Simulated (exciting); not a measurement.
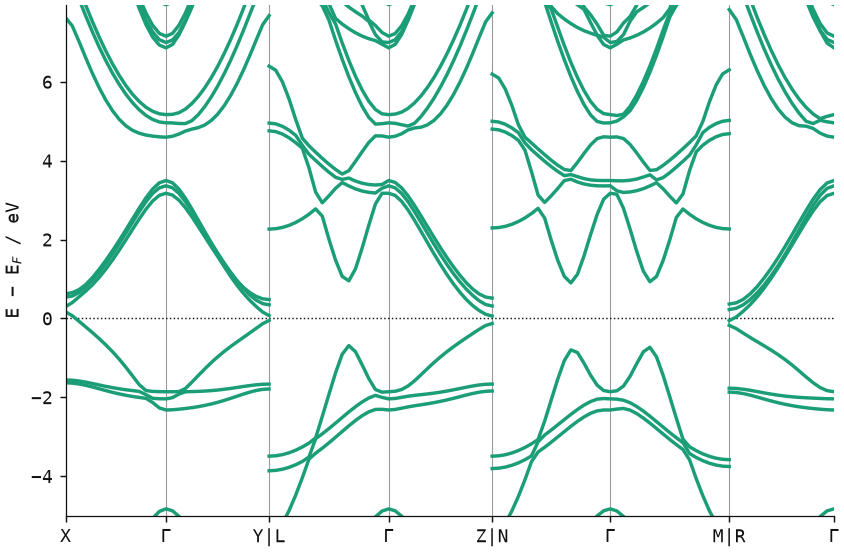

Band structure. Energies are counted from the Fermi level.

System: SnTe, space group P-1 (No. 2), 2 atoms in the cell, cell strained at random at fixed volume.

Space group P-1 (No. 2). a = 4.377 Å, b = 4.392 Å, c = 4.482 Å, α = 61.05°, β = 61.78°, γ = 60.78°
```csv
atom,site,symmetry,x,y,z
Te,1h,-1,0.5000,0.5000,0.5000
Sn,1a,-1,0.0000,0.0000,0.0000
```

Computed with exciting: LDA, all-electron LAPW+lo, shipped species files, valence relativity iora*, no spin polarisation, no spin-orbit coupling, 4×4×4 k mesh.

Q: Metal, semiconductor or insulator?

A: A metal: bands cross the Fermi level along this path.

Q: Which levels at Γ lie nearest to the Fermi level?

A: At Γ the nearest levels lie 1.86 eV below and 3.17 eV above the Fermi level.

Q: By band count a gap could open at this filling. What closes it?

A: The last band that the electron count would fill rises to 0.17 eV above the Fermi level at X, leaving holes there, and the next band dips to 0.06 eV below it at R, holding electrons: an overlap of 0.22 eV, small enough to call it a semimetal.

The k mesh is coarse (spacing up to 0.44 Å⁻¹), so the values aren't converged. Spin-orbit coupling is left out, which matters for Te and Sn. The bands overlap only a little at an even electron count, and semilocal functionals can close small gaps, so the real material need not be a metal.

Timing: the LDA band structure behind this (2 atoms in its input) took 46 s on one thread of AMD EPYC 9R45 (Zen 5). Command: `OMP_NUM_THREADS=1 exciting_smp`. The host was shared with other jobs.
